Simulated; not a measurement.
# BAs (F-43m): zone-centre modes against carrier density, part 2 of 2

Aim: how far do free carriers move the optical modes of BAs (F-43m)?

DFT LDA, scalar-relativistic, plane waves, PAW; PAW set soft_1.

So far. Step 3 (Tight relaxation): The forces vanish by symmetry and the pressure is 0.009 GPa, within the tolerances set. The cell now holds 13.24 Å³/atom. Step 4 (Ground state of a member: no carriers): The forces vanish by symmetry. The relaxed cell has a = 4.732 Å (conventional setting).

## 5. Modes of this member: no carriers

Phonons follow from the second derivative of the energy, found here by linear response.

The zone-centre modes follow for no carriers.

Input file input.yaml:

```yaml
crystal:
  lattice:
    - [0.0, 2.3658309556, 2.3658309556]
    - [2.3658309556, 0.0, 2.3658309556]
    - [2.3658309556, 2.3658309556, 0.0]
  atoms:
    - { symbol: B, position: [0.0, 0.0, 0.0] }
    - { symbol: As, position: [0.75, 0.75, 0.75] }
kpoints:
  mp_grid: { grid: [36, 36, 36] }
hamiltonian:
  xc: lda
  pseudopotentials: { kind: paw, paw: { folder: soft_1 }, xc_functional: pbe }
scf:
  occupations: { method: fermi_dirac, width: 0.03 }
output:
  eigenvalues: true
phonons:
  method: dfpt
```

Command:

```bash
> dft run input.yaml --threads 8 --pin off --max-ram 16384MiB --backend cpu --events-out ev --progress --plain --runs-dir out
```

Numbers of over 12 decimals in the logs are rounded to 6 here.

What it wrote:

```text
zone centre: on kpoints.mp_grid the ground state, and the responses unless they are solved on pairs of k-points, stand on 3349 of the mesh's 46656 k-points, reduced under 8 symmetry operations, with k and −k counted as one. Each operation leaves every solved displacement unchanged or reverses it
[...]
Crystal: 2 atoms, lattice volume = 26.484 Å³
Basis set: ecut = 420 eV, 531 PW (Γ), exchange–correlation on 48×48×48 points (8 copies of the dense FFT grid, shifted against one another)
Bands: 13, of which v1, the nominal top of the filled ones, is band 9 counted from 1 (8 counted from 0)
Symmetry: 24 space group operations
k-points: 3349 of 46656 (irreducible under 8 space group operations, time reversal used)
[...]
SCF iter   1: F=—  HF=-4924.241091 eV  |F-HF|=—  |Δ(HF+E_count)|=         —  Δρ=7.88e-2  dr2=2.11e0  ethr=3.10e-3  ⟨swp⟩=5.8  Hψ=250088  notcnv=0
[...]
SCF iter   9: F=-4923.535351 eV  HF=-4923.535351 eV  |F-HF|=1.82e-12  |Δ(HF+E_count)|=  7.28e-12  Δρ=1.10e-8  dr2=2.25e-14  ethr=1.00e-12  ⟨swp⟩=5.2  Hψ=186815  notcnv=0
SCF 1 converged in 9 iterations: F = -4923.535351 eV  dr2 = 2.25e-14
[...]
DFPT response loops at Γ: preconditioner auto → none (the input reference at scf.mixing.eps_inf says where Resta's filter doesn't serve); β = 0.50; Broyden in place of MSR1
SCF converged after 9 iterations
Free energy (F): -4923.535351 eV
[...]
Internal energy: -4923.535351 eV  (E = F + TS)
E sigma→0 (E₀):  -4923.535351 eV
Fermi energy:    11.410078 eV
[...]
--- Band table (eV; the first three rows and the last of 3349) ---
  k-point 0: bands = [... 5 lower, -4.7899, 10.8612, 10.8612, 10.8612, 14.1508, 14.1508, 14.1508, 15.8721]
  k-point 1: bands = [... 5 lower, -4.7769, 10.7205, 10.8334, 10.8334, 14.1869, 14.1869, 14.1925, 15.9390]
  k-point 2: bands = [... 5 lower, -4.7380, 10.3435, 10.7546, 10.7546, 14.2738, 14.2901, 14.2901, 16.1393]
  k-point 3348: bands = [... 5 lower, -0.3560, 2.8085, 5.1896, 5.4934, 16.0706, 16.8735, 17.6338, 18.0903]
--- Phonons (Γ-DFPT): 2 representative perturbations + reference, on 3349 of 46656 k-points (Σ response iterations 6) ---
  k mesh reduced under 8 symmetry operations, with k and −k counted as one. Each operation leaves every solved displacement unchanged or reverses it
  ASR residual: 3.838e-6 → 0.000e0 eV/Å²; symmetrization residual: 5.906e-7 eV/Å²
  ASR residual per site (eV/Å²): 1.72e-6 3.84e-6
  Γ frequencies (cm⁻¹): 0.00 0.00 0.00 699.91 699.91 699.91
  non-analytic LO–TO correction: not included (Born effective charges unavailable; polar crystals: no LO–TO splitting at Γ)
```

It took 94 s on 8 threads of Arm Neoverse N1, shared host; peak memory 3.4 GiB; 10 min of CPU time.

Numbers from this step:

```
sum-rule residual before enforcement                    : 3.84e-6 eV/Å²
point group                                             : -43m
highest optical mode at the zone centre (no LO-TO term) : 699.9 cm⁻¹
lowest optical zone-centre mode                         : 699.9 cm⁻¹
```

Without the LO-TO term. Patterns of degenerate modes are one choice out of their space. Modes at Γ, with each element's share of the kinetic energy:

| mode | frequency (cm⁻¹) | symmetry | B % | As % |
| --- | --- | --- | --- | --- |
| 1 | 0.0 | acoustic | 13 | 87 |
| 2 | 0.0 | acoustic | 13 | 87 |
| 3 | 0.0 | acoustic | 13 | 87 |
| 4 | 699.9 | T2 | 87 | 13 |
| 5 | 699.9 | T2 | 87 | 13 |
| 6 | 699.9 | T2 | 87 | 13 |

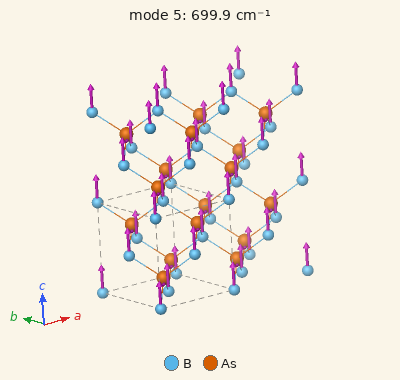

Displacement patterns of mode 5 at Γ; arrows are exaggerated. Bonds to atoms that aren't drawn are left out. 2×1×2 conventional cells are drawn. Some periodic images of atoms are drawn too.

The optical mode without the LO-TO term lies at 699.9 cm⁻¹.

## 6. Ground state of a member: 15 × 10²⁰ holes per cm³

The cell of the neutral crystal is kept with 15 × 10²⁰ holes per cm³, balanced by a uniform background. The bands are sampled on 36×36×36 points with Fermi-Dirac filling of 0.03 eV.

Changes to input.yaml since step 5:

```diff
@@ -8,2 +8,3 @@
     - { symbol: As, position: [0.75, 0.75, 0.75] }
+total_charge: 0.039726
 kpoints:
@@ -16,4 +17,4 @@
 output:
+  forces: true
+  stress: true
   eigenvalues: true
-phonons:
-  method: dfpt
```

What it wrote:

```text
[...]
Crystal: 2 atoms, lattice volume = 26.484 Å³
Basis set: ecut = 420 eV, 531 PW (Γ)
Bands: 13, of which v1, the nominal top of the filled ones, is band 9 counted from 1 (8 counted from 0)
Symmetry: 24 space group operations
[...]
k-points: 1240 of 46656 (time reversal used)
[...]
--- Band table (eV; the first three rows and the last of 1240) ---
  k-point 0: bands = [... 5 lower, -4.7891, 10.8492, 10.8492, 10.8492, 14.1537, 14.1537, 14.1537, 15.8617]
  k-point 1: bands = [... 5 lower, -4.7761, 10.7092, 10.8216, 10.8216, 14.1897, 14.1897, 14.1948, 15.9286]
  k-point 2: bands = [... 5 lower, -4.7372, 10.3336, 10.7432, 10.7432, 14.2751, 14.2925, 14.2925, 16.1291]
  k-point 1239: bands = [... 5 lower, -0.3615, 2.8021, 5.1959, 5.4973, 16.0776, 16.8669, 17.6505, 18.0930]
[key lines of the parts left out:]
SCF converged after 7 iterations
Free energy (F): -4923.956323 eV
Fermi energy:    10.425703 eV
P = ⅓ Tr σ = 0.4371 GPa (4.371 kbar)
```

Run time: 9.2 s. Hardware: 8 threads; peak memory 0.81 GiB.

The forces vanish by symmetry.

## 7. Modes of this member: 15 × 10²⁰ holes per cm³

The zone-centre modes follow for 15 × 10²⁰ holes per cm³.

Changes to input.yaml since step 6:

```diff
@@ -17,4 +17,4 @@
 output:
-  forces: true
-  stress: true
   eigenvalues: true
+phonons:
+  method: dfpt
```

What it wrote:

```text
[...]
Crystal: 2 atoms, lattice volume = 26.484 Å³
Basis set: ecut = 420 eV, 531 PW (Γ), exchange–correlation on 48×48×48 points (8 copies of the dense FFT grid, shifted against one another)
Bands: 13, of which v1, the nominal top of the filled ones, is band 9 counted from 1 (8 counted from 0)
Symmetry: 24 space group operations
k-points: 3349 of 46656 (irreducible under 8 space group operations, time reversal used)
[...]
k-point 1: bands = [... 5 lower, -4.7761, 10.7092, 10.8216, 10.8216, 14.1897, 14.1897, 14.1948, 15.9286]
  k-point 2: bands = [... 5 lower, -4.7372, 10.3336, 10.7432, 10.7432, 14.2751, 14.2925, 14.2925, 16.1291]
  k-point 3348: bands = [... 5 lower, -0.3615, 2.8021, 5.1959, 5.4973, 16.0776, 16.8669, 17.6505, 18.0930]
[...]
ASR residual: 3.065e-5 → 0.000e0 eV/Å²; symmetrization residual: 5.231e-7 eV/Å²
  ASR residual per site (eV/Å²): 3.07e-5 3.37e-6
  Γ frequencies (cm⁻¹): 0.00 0.00 0.00 627.65 627.65 627.65
[...]
[key lines of the parts left out:]
SCF converged after 9 iterations
Free energy (F): -4923.956324 eV
Fermi energy:    10.425697 eV
```

Run time: 95 s. Hardware: 8 threads; peak memory 3.5 GiB; 10 min of CPU time.

Numbers from this step:

```
sum-rule residual before enforcement                    : 3.07e-5 eV/Å²
highest optical mode at the zone centre (no LO-TO term) : 627.6 cm⁻¹
lowest optical zone-centre mode                         : 627.6 cm⁻¹
```

Without the LO-TO term. Patterns of degenerate modes are one choice out of their space. The modes at Γ (shares of kinetic energy by element, %):

| mode | frequency (cm⁻¹) | symmetry | B % | As % |
| --- | --- | --- | --- | --- |
| 1 | 0.0 | acoustic | 13 | 87 |
| 2 | 0.0 | acoustic | 13 | 87 |
| 3 | 0.0 | acoustic | 13 | 87 |
| 4 | 627.6 | T2 | 87 | 13 |
| 5 | 627.6 | T2 | 87 | 13 |
| 6 | 627.6 | T2 | 87 | 13 |

The optical mode without the LO-TO term lies at 627.6 cm⁻¹.

Between step 5 and this run (carriers -15 × 10²⁰ cm⁻³) the value for the highest optical mode at the zone centre (no LO-TO term) moves from 700 cm⁻¹ to 628 cm⁻¹ (-10 %).

## 8. A check on a coarser mesh: 2 × 10²⁰ holes per cm³

To see what the mesh is worth, the run for 2 × 10²⁰ holes per cm³ is repeated on 29×29×29 points.

Changes to input.yaml since step 7:

```diff
@@ -8,5 +8,5 @@
     - { symbol: As, position: [0.75, 0.75, 0.75] }
-total_charge: 0.039726
+total_charge: 0.005297
 kpoints:
-  mp_grid: { grid: [36, 36, 36] }
+  mp_grid: { grid: [29, 29, 29] }
 hamiltonian:
```

What it wrote:

```text
[...]
Crystal: 2 atoms, lattice volume = 26.484 Å³
Basis set: ecut = 420 eV, 531 PW (Γ), exchange–correlation on 48×48×48 points (8 copies of the dense FFT grid, shifted against one another)
Bands: 13, of which v1, the nominal top of the filled ones, is band 9 counted from 1 (8 counted from 0)
Symmetry: 24 space group operations
k-points: 1800 of 24389 (irreducible under 8 space group operations, time reversal used)
[...]
k-point 1: bands = [... 5 lower, -4.7698, 10.6464, 10.8171, 10.8171, 14.2064, 14.2064, 14.2117, 15.9738]
  k-point 2: bands = [... 5 lower, -4.7099, 10.1012, 10.6998, 10.6998, 14.3062, 14.3604, 14.3604, 16.2787]
  k-point 1799: bands = [... 5 lower, -0.3735, 2.8135, 5.1424, 5.5781, 16.0109, 16.8107, 17.5991, 18.2758]
[...]
ASR residual: 3.148e-5 → 0.000e0 eV/Å²; symmetrization residual: 4.682e-7 eV/Å²
  ASR residual per site (eV/Å²): 3.15e-5 1.96e-6
  Γ frequencies (cm⁻¹): 0.00 0.00 0.00 663.64 663.64 663.64
[...]
[key lines of the parts left out:]
SCF converged after 9 iterations
Free energy (F): -4923.592588 eV
Fermi energy:    10.744325 eV
```

The job ended after 53 s (8 threads; peak memory 2 GiB).

Numbers from this step:

- sum-rule residual before enforcement: 3.15e-5 eV/Å²
- highest optical mode at the zone centre (no LO-TO term): 663.6 cm⁻¹
- lowest optical zone-centre mode: 663.6 cm⁻¹

The highest mode comes at 663.6 cm⁻¹, against 664.3 cm⁻¹ on 36×36×36 points.

## 9. A check on a coarser mesh: 10 × 10²⁰ holes per cm³

To see what the mesh is worth, the run for 10 × 10²⁰ holes per cm³ is repeated on 29×29×29 points.

Changes to input.yaml since step 8:

```diff
@@ -8,3 +8,3 @@
     - { symbol: As, position: [0.75, 0.75, 0.75] }
-total_charge: 0.005297
+total_charge: 0.026484
 kpoints:
```

What it wrote:

```text
[...]
Crystal: 2 atoms, lattice volume = 26.484 Å³
Basis set: ecut = 420 eV, 531 PW (Γ), exchange–correlation on 48×48×48 points (8 copies of the dense FFT grid, shifted against one another)
Bands: 13, of which v1, the nominal top of the filled ones, is band 9 counted from 1 (8 counted from 0)
Symmetry: 24 space group operations
k-points: 1800 of 24389 (irreducible under 8 space group operations, time reversal used)
[...]
k-point 1: bands = [... 5 lower, -4.7694, 10.6405, 10.8108, 10.8108, 14.2078, 14.2078, 14.2128, 15.9683]
  k-point 2: bands = [... 5 lower, -4.7095, 10.0963, 10.6938, 10.6938, 14.3066, 14.3614, 14.3614, 16.2733]
  k-point 1799: bands = [... 5 lower, -0.3765, 2.8101, 5.1456, 5.5801, 16.0144, 16.8086, 17.6055, 18.2783]
[...]
ASR residual: 3.547e-5 → 0.000e0 eV/Å²; symmetrization residual: 4.462e-7 eV/Å²
  ASR residual per site (eV/Å²): 3.55e-5 8.58e-8
  Γ frequencies (cm⁻¹): 0.00 0.00 0.00 646.14 646.14 646.14
[...]
[key lines of the parts left out:]
SCF converged after 9 iterations
Free energy (F): -4923.817737 eV
Fermi energy:    10.528156 eV
```

Elapsed: 51 s, on 8 threads; peak memory 2 GiB; 5.6 min of CPU time.

This step gave:

- sum-rule residual before enforcement: 3.55e-5 eV/Å²
- highest optical mode at the zone centre (no LO-TO term): 646.1 cm⁻¹
- lowest optical zone-centre mode: 646.1 cm⁻¹

The highest mode comes at 646.1 cm⁻¹, against 637.4 cm⁻¹ on 36×36×36 points.

## 10. All members side by side

The members are set side by side, also those not shown above.

Electrons count positive and holes negative; without the LO-TO term; modes are tracked from the neutral crystal by their patterns, and those within 0.3 cm⁻¹ of each other stand once; the cell of the neutral crystal is kept and the atoms are relaxed where symmetry leaves them free; all runs use 36×36×36 k points and Fermi-Dirac smearing of 0.03 eV. Optical modes along the series:

| carriers (10²⁰ cm⁻³) | mode 4 T2 (cm⁻¹) |
| --- | --- |
| -15 | 627.6 |
| -10 | 637.4 |
| -6 | 652.1 |
| -4 | 655.5 |
| -2 | 664.3 |
| -1 | 675 |
| 0 | 699.9 |

## 11. Summary of results

| Quantity | Value |
| --- | --- |
| members | 7 |
| mode | mode 4 T2 |
| its frequency without carriers | 699.91 cm⁻¹ |
| its frequency at -15 × 10²⁰ cm⁻³ | 627.65 cm⁻¹ |

**Reading.** At 15 × 10²⁰ holes per cm³ the optical mode has moved by -72.26 cm⁻¹ from 699.91 cm⁻¹. At 2 and 10 × 10²⁰ cm⁻³ the coarser mesh moves the optical modes by up to 8.74 cm⁻¹, a measure of the error left by the mesh there. The response is adiabatic: the carriers follow the ions at once. Where they cannot, as for a zone-centre mode faster than their scattering, measured shifts differ, and line shapes are not given here. A static distortion lets holes move between the bands that it splits, which a fast mode allows only in part, so this softening can be well above the one seen in Raman spectra. The background stands for dopants without their size, scattering or local bonds, and the cell is that of the neutral crystal, although carriers also change the volume at rest, which would shift the modes as well. Spin-orbit coupling, which splits the valence bands that hold the holes, is left out. In a polar crystal the carriers also screen the field of the longitudinal modes, often the largest effect; only modes without that field are treated here. These are harmonic frequencies of a static lattice, with warm electrons: anharmonic shifts, linewidths and thermal expansion are left out. The PAW files were made for PBE; the program adapts parts of them to the functional of the run, but their partial waves stay those of PBE, an approximation that was not tested in this session. Only the zone centre was solved, so an instability at another wavevector cannot show here.

[Logs are printed without paths, hosts, clocks, repeated set-up lines and the standing remarks that a program may print on its own settings, such as how far it seeks lower states.]

[Hosts, paths, dates, database ids (printed as entryN), source tags and the programs' standing remarks are cut or masked in the printed files.]
